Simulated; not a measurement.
# Angle-resolved view of monolayer T-HfS2, strain -1 %, part 2 of 2

Aim: the bands that angle-resolved photoemission would see on monolayer T-HfS2, strain -1 %, and the vacuum level. Spin–orbit coupling is left out of the bands unless a step names it.

DFT, PBEsol, plane-wave PAW, scalar-relativistic; PAW set soft_1.

So far, gap on the k-mesh (eV): step 2 (relaxing the atoms) 1.13.

## Step 3: Layer-resolved bands, DOS and potential

The main run: bands along the zone's path, the projected DOS and the planar potential.

input.yaml reads:

```yaml
crystal:
  lattice:
    - [3.6032675381, 0.0, 0.0]
    - [-1.8016337691, 3.1205212247, 0.0]
    - [0.0, 0.0, 17.8588062143]
  atoms:
    - { symbol: S, position: [0.3333333333, 0.6666666667, 0.5805885129] }
    - { symbol: Hf, position: [0.0, 0.0, 0.5] }
    - { symbol: S, position: [0.6666666667, 0.3333333333, 0.4194114871] }
kpoints:
  mp_grid: { grid: [12, 12, 1] }
scf:
  occupations: { method: fermi_dirac, width: 0.02 }
  n_extra_bands: 8
hamiltonian:
  xc: pbesol
  pseudopotentials: { kind: paw, paw: { folder: soft_1 }, xc_functional: pbe }
output:
  forces: true
  write_potential: true
  volumetric_format: []
  dos:
    projected: true
    de: 0.05
    e_range: [-30, 12]
    method: { smearing: { sigma: 0.12, scheme: gaussian } }
  eigenstates:
    kpoints:
      - [0.33333333, 0.33333333, 0.0]
      - [0.31666667, 0.31666667, 0.0]
      - [0.3, 0.3, 0.0]
      - [0.28333333, 0.28333333, 0.0]
      - [0.26666667, 0.26666667, 0.0]
      - [0.25, 0.25, 0.0]
      # [... 40 more points ...]
      - [0.36666667, 0.26666667, 0.0]
      - [0.35, 0.3, 0.0]
    e_range: [-8.0, 6.0]
    unfold:
      supercell_matrix: [[1, 0, 0], [0, 1, 0], [0, 0, 1]]
      layers:
        axis: 3
        edges: [0.195433, 0.439559, 0.466403, 0.533597, 0.560441, 0.804567]
```

Run with:

```sh
> dft run input.yaml --threads 4 --pin off --max-ram 11264MiB --backend cpu --events-out ev --progress --plain --runs-dir out
```

Numbers of over 12 decimals in the logs are rounded to 6 here.

The program printed:

```text
[...]
Crystal: 3 atoms, lattice volume = 200.806 Å³
Basis set: ecut = 420 eV, 3887 PW (Γ), exchange–correlation on 50×50×240 points (8 copies of the dense FFT grid, shifted against one another)
Bands: 27, of which v1, the nominal top of the filled ones, is band 19 counted from 1 (18 counted from 0)
Symmetry: 12 space group operations
[...]
k-points: 19 of 144
[...]
SCF iter   1: F=—  HF=-17374.135652 eV  |F-HF|=—  |Δ(HF+E_count)|=         —  Δρ=2.91e-2  dr2=2.62e0  ethr=3.10e-3  ⟨swp⟩=9.7  Hψ=3135  notcnv=0
[...]
SCF iter   9: F=-17373.313877 eV  HF=-17373.313877 eV  |F-HF|=1.73e-8  |Δ(HF+E_count)|=   1.28e-7  Δρ=3.88e-6  dr2=2.48e-8  ethr=2.63e-10  ⟨swp⟩=19.8  Hψ=4886  notcnv=0
SCF 1 converged in 9 iterations: F = -17373.313877 eV  dr2 = 2.48e-8
[...]
NSCF: frozen V_eff on 48 k-points
SCF converged after 9 iterations
Free energy (F): -17373.313877 eV
[...]
Internal energy: -17373.313877 eV  (E = F + TS)
E sigma→0 (E₀):  -17373.313877 eV
Fermi energy:    -0.880507 eV
[...]
--- Forces (eV/Å), atoms counted from 1 ---
  atom   1  S      0.00000000     0.00000000     0.04624707
  atom   2  Hf     0.00000000     0.00000000     0.00000000
  atom   3  S     -0.00000000    -0.00000000    -0.04624707
  max |Σ_I F_I| component: 1.85e-17 eV/Å
--- Band table (eV; the first three rows and the last of 19) ---
  k-point 0: bands = [... 15 lower, -4.1699, -2.3932, -1.4413, -1.4413, 0.5259, 0.5259, 1.2893, 3.8914, ... 4 higher]
  k-point 1: bands = [... 15 lower, -4.1246, -2.2133, -1.9830, -1.6596, 0.5575, 0.7974, 1.4573, 3.8148, ... 4 higher]
  k-point 2: bands = [... 15 lower, -4.0138, -3.0265, -2.0636, -1.9682, 0.3911, 1.3424, 1.8357, 3.4443, ... 4 higher]
  k-point 18: bands = [... 15 lower, -5.0290, -3.3853, -3.3853, -3.3052, 1.2812, 2.1589, 2.1589, 4.5147, ... 4 higher]
```

It took 4 s on 4 threads of Arm Neoverse V2, shared host; peak memory 0.51 GiB.

In the SCF lines HF is the Harris–Foulkes energy and dr2 the Hartree energy of the density residual, in eV; the loop may stop once dr2 is under the threshold and the program's other checks hold. Hψ counts applications of the Hamiltonian.

This step gave:

- free energy: -17373.3139 eV
- Fermi energy: -0.8805 eV
- gap on the k-mesh: 1.133 eV
- zero of energy: valence-band maximum
- share of occupied states in no projected shell: 0.0049 of the occupied states in the window
- ionisation potential, upper face: 6.311 eV
- upper vacuum level less the lowest empty level (Kohn–Sham affinity): 5.177 eV
- ionisation potential, lower face: 6.311 eV

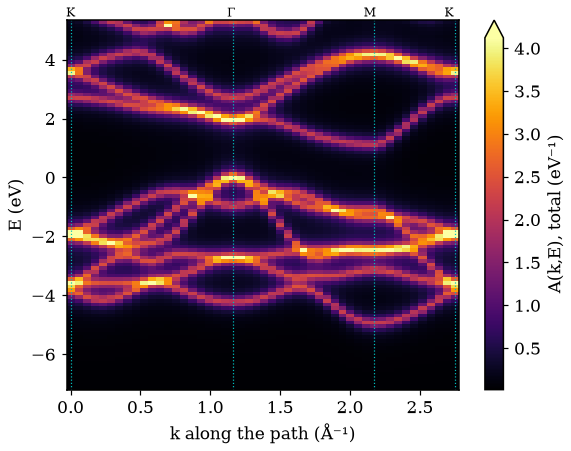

A(k,E), total over k along the path and E. Zero: valence-band maximum.

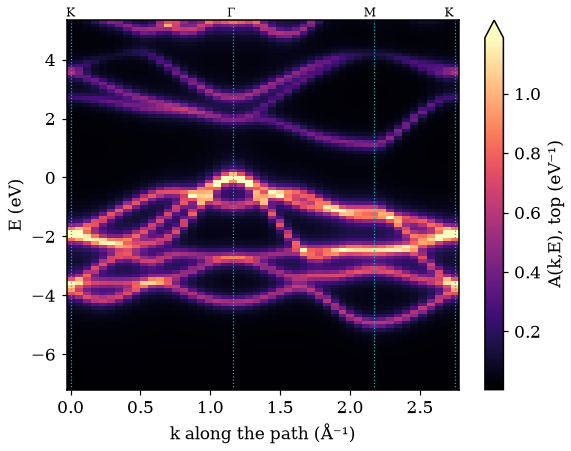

A(k,E), top over k along the path and E. Zero: valence-band maximum.

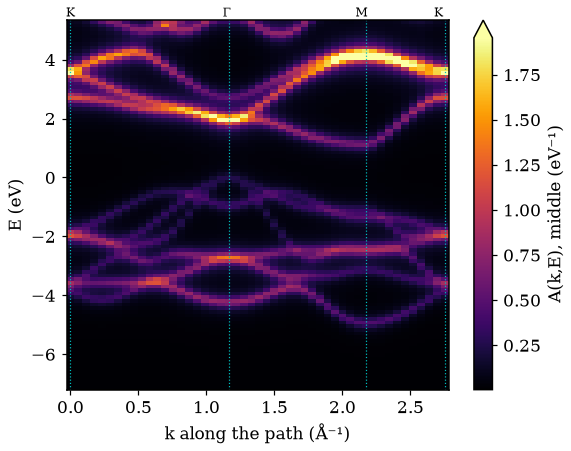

A(k,E), middle over k along the path and E. Zero: valence-band maximum.

Peaks of A(k,E) at the labelled points: for each region the eleven nearest the zero at most, each over 6 % of that point's highest, and the highest may be left out; weight and spread sum the levels within three half widths or 0.3 eV, so near peaks share levels. Peaks of the spectral function, the first 40 of 51 rows:

| point | weight on | E (eV) | A (1/eV) | weight near the peak | rms spread of levels (eV) |
| --- | --- | --- | --- | --- | --- |
| K | total | -3.6 | 4.766 | 3 | 0.134 |
| K | total | -1.92 | 6.052 | 3 | 0.038 |
| K | total | 2.72 | 2.261 | 1 | 0 |
| K | total | 3.6 | 4.329 | 2 | 0 |
| K | top | -3.84 | 0.962 | 0.871 | 0.137 |
| K | top | -3.6 | 1.343 | 0.871 | 0.137 |
| K | top | -1.92 | 1.894 | 0.948 | 0.039 |
| K | top | 2.72 | 0.241 | 0.104 | 0 |
| K | top | 3.6 | 0.599 | 0.277 | 0 |
| K | middle | -3.6 | 0.874 | 0.502 | 0.122 |
| K | middle | -1.94 | 1.241 | 0.591 | 0.023 |
| K | middle | 2.72 | 1.193 | 0.529 | 0 |
| K | middle | 3.6 | 2.296 | 1.063 | 0 |
| Γ | total | -4.24 | 2.175 | 1 | 0 |
| Γ | total | -2.72 | 4.285 | 2 | 0 |
| Γ | total | -0.96 | 2.273 | 1 | 0 |
| Γ | total | 0 | 4.349 | 2 | 0 |
| Γ | total | 1.96 | 4.366 | 2 | 0 |
| Γ | total | 2.72 | 2.321 | 1 | 0 |
| Γ | top | -4.24 | 0.558 | 0.257 | 0 |
| Γ | top | -2.72 | 0.884 | 0.411 | 0 |
| Γ | top | -0.96 | 0.665 | 0.291 | 0 |
| Γ | top | 0 | 1.608 | 0.746 | 0 |
| Γ | top | 1.96 | 0.435 | 0.188 | 0 |
| Γ | top | 2.72 | 0.555 | 0.249 | 0 |
| Γ | middle | -4.24 | 0.784 | 0.362 | 0 |
| Γ | middle | -2.72 | 1.393 | 0.652 | 0 |
| Γ | middle | -0.96 | 0.369 | 0.163 | 0 |
| Γ | middle | 0 | 0.25 | 0.104 | 0 |
| Γ | middle | 1.96 | 2.187 | 1.021 | 0 |
| Γ | middle | 2.72 | 0.535 | 0.21 | 0 |
| M | total | -4.94 | 2.163 | 1 | 0 |
| M | total | -3.14 | 2.371 | 1 | 0 |
| M | total | -2.46 | 4.012 | 2 | 0.049 |
| M | total | -1.34 | 2.766 | 2 | 0.133 |
| M | total | -1.1 | 2.742 | 2 | 0.133 |
| M | total | 1.14 | 2.161 | 1 | 0 |
| M | total | 4.16 | 4.055 | 2 | 0.036 |
| M | top | -4.94 | 0.587 | 0.271 | 0 |
| M | top | -3.14 | 0.788 | 0.339 | 0 |

The DOS has structure finer than the step of the table below, so its rows give means over 2 eV, whole bins alone (the curve runs from -14.8 to 5.84 eV). Peaks (eV: height): total -11.8: 51.3, -2.5: 6.96; Hf 4f -11.8: 49.3; S 3p -3.4: 3.67, -2.5: 4.63, -1.4: 3.42, -0.6: 2.84; S 3s -12.0: 3.30, -11.3: 3.99; Hf 5d -2.5: 2.07, 2.0: 1.74, 4.1: 3.84, 5.6: 1.61.

* holds the states left over by the projection beside any projected weight of its own. Table of DOS by E, zero at the valence-band maximum; means over each step; values in states/eV/cell:

| E (eV) | total | Hf 4f | S 3p | S 3s | Hf 5d | Hf 6s | Hf 6p* |
| --- | --- | --- | --- | --- | --- | --- | --- |
| -12 | 8.96 | 6.98 | 0.0329 | 1.54 | 0.237 | 0.153 | 0.0190 |
| -10 | 0.0249 | 0.00583 | 2.0e-4 | 0.0176 | 7.2e-4 | 1.6e-4 | 3.3e-4 |
| -8 | 0 | 0 | 0 | 0 | 0 | 0 | 0 |
| -6 | 0.00883 | 0 | 0.00509 | 1.1e-4 | 0.00227 | 0.00126 | 1.0e-4 |
| -4 | 2.03 | 0.00129 | 1.36 | 0.0684 | 0.440 | 0.119 | 0.0369 |
| -2 | 3.23 | 0.00507 | 2.42 | 0.0657 | 0.659 | 0.0221 | 0.0568 |
| 0 | 0.740 | 0.00272 | 0.677 | 0.00484 | 0.0424 | 0.00116 | 0.0110 |
| 2 | 1.35 | 7.4e-4 | 0.276 | 0.0138 | 0.979 | 0.0207 | 0.0579 |
| 4 | 1.78 | 7.7e-4 | 0.284 | 0.0141 | 1.34 | 0.0547 | 0.0828 |

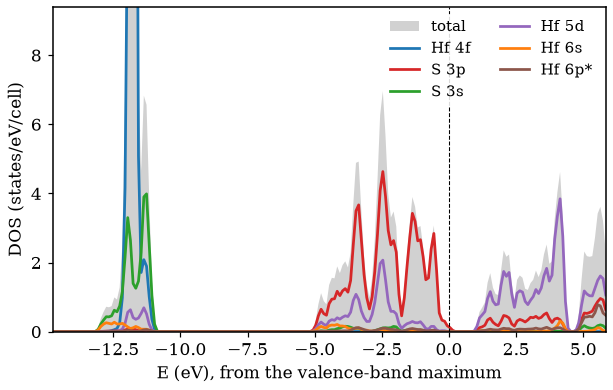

DOS, plotted against E. The peaks of deep states run off the scale.

Sums over each group's atoms; a table of it gives point samples, which can step over narrow peaks. DOS of the group against E, zero at the valence-band maximum; values in states/eV:

```
E (eV)  layer 2: Hf 4f  layer 1: S 3p  layer 3: S 3p  layer 2: Hf 5d  layer 1: S 3s  layer 3: S 3s  layer 2: Hf 6s
   -14               0              0              0               0              0              0               0
   -12            14.9         0.0304         0.0304           0.408           1.20           1.20           0.157
   -10               0              0              0               0              0              0               0
    -8               0              0              0               0              0              0               0
    -6               0              0              0               0              0              0               0
    -4         0.00185          0.584          0.584           0.414         0.0624         0.0624           0.170
    -2         0.00418           1.03           1.03           0.463         0.0567         0.0567          0.0214
     0          8.0e-4         0.0728         0.0728         0.00723              0              0               0
     2         0.00103          0.181          0.181            1.41        0.00883        0.00883          0.0220
     4          9.8e-4          0.173          0.173            2.98        0.00581        0.00581           0.173
```

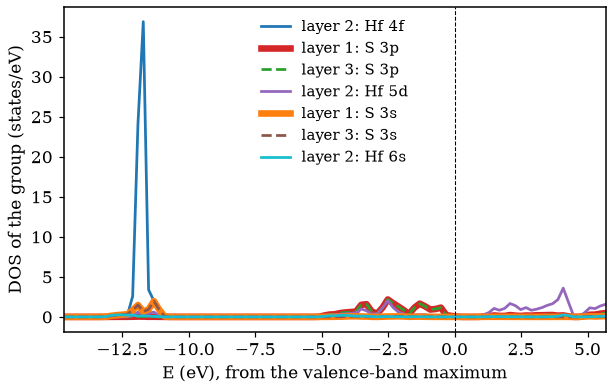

DOS of the group against E.

This run's widths, added to any smearing of the DOS itself: Gaussian 0.35 eV, Lorentzian 0.05 eV plus 0.08 an eV of depth. The intensity by binding energy, zero at the valence-band maximum; values in % of the maximum within 13 eV:

| binding energy (eV) | 21.2 eV | 40.8 eV | 250 eV | 1486.7 eV | 5414.7 eV |
| --- | --- | --- | --- | --- | --- |
| 0 | 4.92 | 3.91 | 0.465 | 0.386 | 0.614 |
| 2 | 55.9 | 52.7 | 2.36 | 2.39 | 6.77 |
| 4 | 35.9 | 36.2 | 1.66 | 1.90 | 5.62 |
| 6 | 1.55 | 2.20 | 0.894 | 0.907 | 1.09 |
| 8 | 0.421 | 1.99 | 1.98 | 1.99 | 2.12 |
| 10 | 0.203 | 7.74 | 8.73 | 8.80 | 9.39 |
| 12 | - | 60.6 | 88.9 | 88.9 | 89.0 |
| 14 | - | 4.43 | 5.59 | 5.62 | 5.92 |

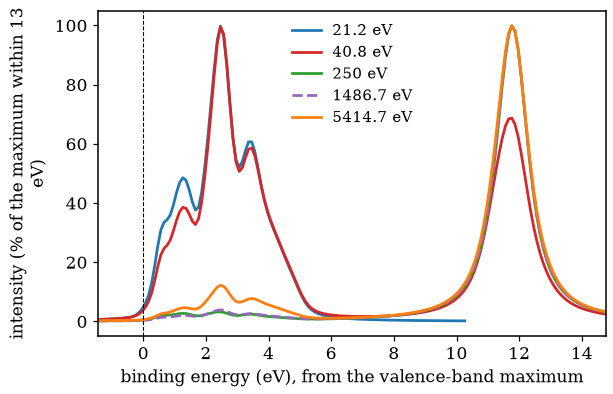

Intensity, plotted against binding energy.

Maxima picked by a test of local sharpness, so broad peaks and shoulders can be missing; peaks within 0.45 eV of a curve's cut are left out. Valence peaks, by row:

| photon energy (eV) | binding energy (eV) | height (% of the maximum within 13 eV) | main shell | its share (%) |
| --- | --- | --- | --- | --- |
| 21.2 | 3.389 | 61.09 | Hf 5d | 52.93 |
| 21.2 | 2.489 | 100 | Hf 5d | 60.27 |
| 21.2 | 1.289 | 48.64 | S 3p | 71.33 |
| 40.8 | 11.74 | 68.91 | Hf 4f | 53.38 |
| 40.8 | 3.439 | 58.89 | Hf 5d | 69.02 |
| 40.8 | 2.489 | 100 | Hf 5d | 75.22 |
| 40.8 | 1.289 | 38.69 | S 3p | 52.88 |
| 250 | 11.79 | 100 | Hf 4f | 98.66 |
| 1487 | 11.79 | 100 | Hf 4f | 97.32 |
| 5415 | 11.79 | 100 | Hf 4f | 87.29 |
| 5415 | 3.439 | 7.762 | Hf 5d | 63.5 |
| 5415 | 2.489 | 12.24 | Hf 5d | 74.54 |
| 5415 | 1.339 | 4.626 | Hf 5d | 45.54 |

From the valence-band maximum. The planar mean, electrostatic potential by z:

```
z (Å)  planar mean, electrostatic potential (eV)
    0                                       6.31
    2                                       6.31
    4                                       6.31
    6                                       5.95
    8                                      -6.26
   10                                      -6.38
   12                                       6.08
   14                                       6.31
   16                                       6.31
```

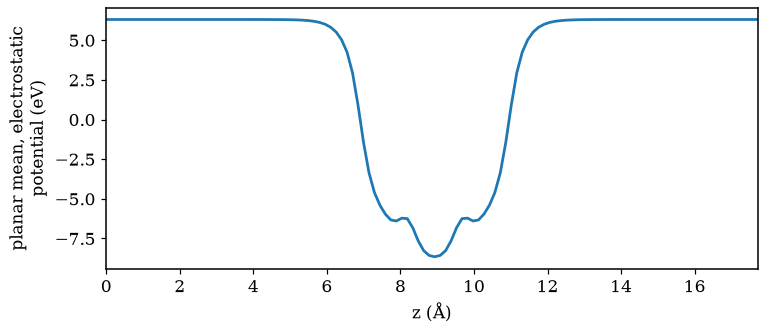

Planar mean, electrostatic potential against z.

The intensity has structure finer than the step of the table below, so its rows give means over 2 eV, whole bins alone (the curve runs from -14.8 to 1.44 eV). Peaks (eV: height): S K-beta -2.4: 99.8; S K-beta, E along x -2.5: 99.0; S K-beta, E along y -2.5: 99.0; S K-beta, E along z -2.3: 103, -1.1: 98.4; S L2,3 -11.6: 99.8.

Shapes are the site's partial DOS without matrix elements, which overweights lines from ligand s bands. Table of intensity by emission energy less the core level's binding energy, zero at the valence-band maximum; means over each step; values in % of the unpolarised maximum:

```csv
emission energy less the core level's binding energy (eV),S K-beta,"S K-beta, E along x","S K-beta, E along y","S K-beta, E along z","S L2,3",Hf L-beta5
-12,1.35,1.21,1.21,1.63,72.9,26.7
-10,1.18,1.18,1.18,1.18,21.2,27.8
-8,1.95,2.04,2.04,1.76,3.02,30.7
-6,7.25,8.10,8.10,5.56,1.44,50.3
-4,51.5,55.4,55.4,43.9,5.19,86.4
-2,89.1,87.9,87.9,91.7,5.17,91.5
0,34.4,29.9,29.9,43.5,0.820,53.9
```

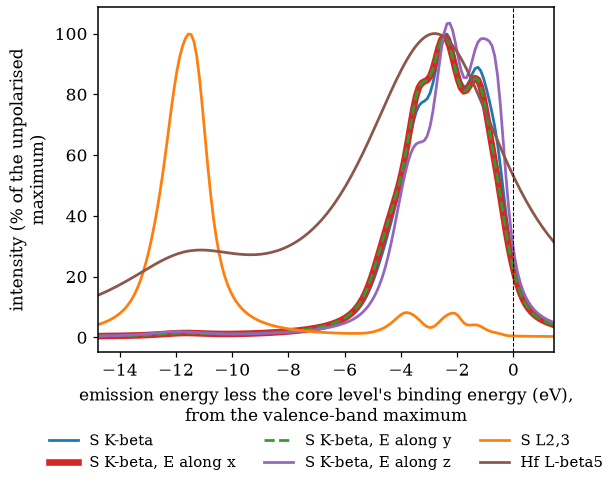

Intensity against emission energy less the core level's binding energy.

Window up to 5.8 eV. Shell moments, by row:

```csv
element,shell,occupied states an atom,centre of occupied part (eV),rms width of occupied part (eV),centre up to the window's top (eV),rms width up to the window's top (eV)
S,3s,1.701,-10.98,2.472,-10.18,4.218
S,3p,4.497,-2.387,1.414,-1.359,2.722
Hf,6s,0.6022,-8.251,4.292,-5.31,6.439
Hf,6p*,0.2481,-3.855,3.5,2.621,4.191
Hf,5d,2.756,-4.341,3.435,1.034,4.322
Hf,4f,14,-11.76,0.3969,-11.76,0.4582
```

Recipe: projected DOS times atomic cross section and asymmetry factor (unpolarised light, 60° from the beam), occupied states only, Fermi edge at 300 K, a Lorentzian width of 0.05 eV growing by 0.08 eV per eV of binding energy, and a resolution of 0.35 eV. Each atom is damped by exp[−depth/(λ cos θ)], θ = 0° from the normal, λ from the universal curve. Curves are cut 10 eV under the photon energy, above any shell that the free atom's threshold puts out of reach, or at the lower edge of the window: 10.3 eV at 21.2 eV, 14.8 eV at 40.8 eV, 14.8 eV at 250 eV, 14.8 eV at 1486.7 eV and 14.8 eV at 5414.7 eV. A star in tables and legends marks shells that hold the states left over by the projection (0.5 % of the filled ones), a stand-in for orbitals that the files don't project on. Matrix elements of the solid and inelastic losses aren't modelled, nor non-dipole terms, which matter above 3 keV.

Share of each shell in the spectrum's area (%), by photon energy:

| shell | 21.2 eV | 40.8 eV | 250 eV | 1486.7 eV | 5414.7 eV |
| --- | --- | --- | --- | --- | --- |
| S 3s | 0.0 | 12.9 | 1.8 | 3.2 | 13.3 |
| S 3p | 51.0 | 20.0 | 4.3 | 2.1 | 2.6 |
| Hf 5d | 48.8 | 48.5 | 0.2 | 2.5 | 9.9 |
| Hf 4f | 0.0 | 18.4 | 93.7 | 92.0 | 72.9 |

Regions along c: top from 10.0 to 14.4 Å, middle from 8.3 to 9.5 Å.

States with weight above 0.08 nearest the zero at K of the zone, within the window kept, -4.9 to 5.3 eV (levels that the program groups as degenerate share a row):

```
E (eV)  weight, total  weight, top  weight, middle
 -3.87           1.00         0.32            0.12
 -3.59           2.00         0.56            0.38
 -1.94           2.00         0.56            0.54
 -1.86           1.00         0.39            0.05
  2.72           1.00         0.10            0.53
  3.60           2.00         0.28            1.06
```

States with weight above 0.08 nearest the zero at Γ of the zone, within the window kept, -4.9 to 5.3 eV (levels that the program groups as degenerate share a row):

```
E (eV)  weight, total  weight, top  weight, middle
 -4.23           1.00         0.26            0.36
 -2.73           2.00         0.41            0.65
 -0.95           1.00         0.29            0.16
  0.00           2.00         0.75            0.10
  1.97           2.00         0.19            1.02
  2.73           1.00         0.25            0.21
  5.33           1.00         0.37            0.09
```

States with weight above 0.08 nearest the zero at M of the zone, within the window kept, -4.9 to 5.3 eV (levels that the program groups as degenerate share a row):

```csv
E (eV),"weight, total","weight, top","weight, middle"
-4.94,1.00,0.27,0.21
-3.14,1.00,0.34,0.14
-2.52,1.00,0.27,0.17
-2.42,1.00,0.27,0.28
-1.35,1.00,0.31,0.20
-1.09,1.00,0.34,0.11
1.13,1.00,0.21,0.30
4.13,1.00,0.02,0.80
4.20,1.00,0.05,0.68
```

The largest force component on a free atom is 0.046 eV/Å, a little over the usual target of 0.03 eV/Å.

## Step 4: Summary of results

```json
{
 "ionisation potential": "6.31 eV",
 "electron affinity (Kohn–Sham)": "5.18 eV"
}
```

**Reading.** The valence top of monolayer T-HfS2, strain -1 % lies 6.31 eV below the vacuum and the lowest empty level 5.18 eV. The gap on the path is indirect, from Γ to M. At 21.2 eV the valence spectrum has its highest listed peaks within 9.85 eV at 1.3 eV (S 3p), 2.5 eV (Hf 5d) and 3.4 eV (Hf 5d). At 1486.7 eV the valence spectrum has its highest listed peak within 13 eV at 11.8 eV (Hf 4f). The shell named is the one with most of the intensity, cross sections included, not always the one with most states there. In the main run, from 1486.7 eV towards hard X-rays the S 3s share grows by 10 points, as its cross section falls more slowly with photon energy than those of the shells it gains on. The structure comes from a computed Materials Project entry, not from a measurement. The strain counts from the parent's lattice, not from this functional's own. Semilocal functionals put filled localised shells such as Hf 4f too near the top of the filled states. Spin–orbit coupling is left out, which matters for the heavy atoms here. The affinity uses the Kohn–Sham gap, which is too small, so the true affinity is lower and the true ionisation potential usually higher.

[Logs are printed without paths, hosts, clocks, repeated set-up lines and the standing remarks that a program may print on its own settings, such as how far it seeks lower states.]

[Hosts, paths, dates, database ids (printed as entryN), source tags and the programs' standing remarks are cut or masked in the printed files.]

[Maps of the electrostatic potential energy from the program leave out the sawtooth potential of an applied field or a dipole correction, so their vacuum need not be flat; work functions include it.]
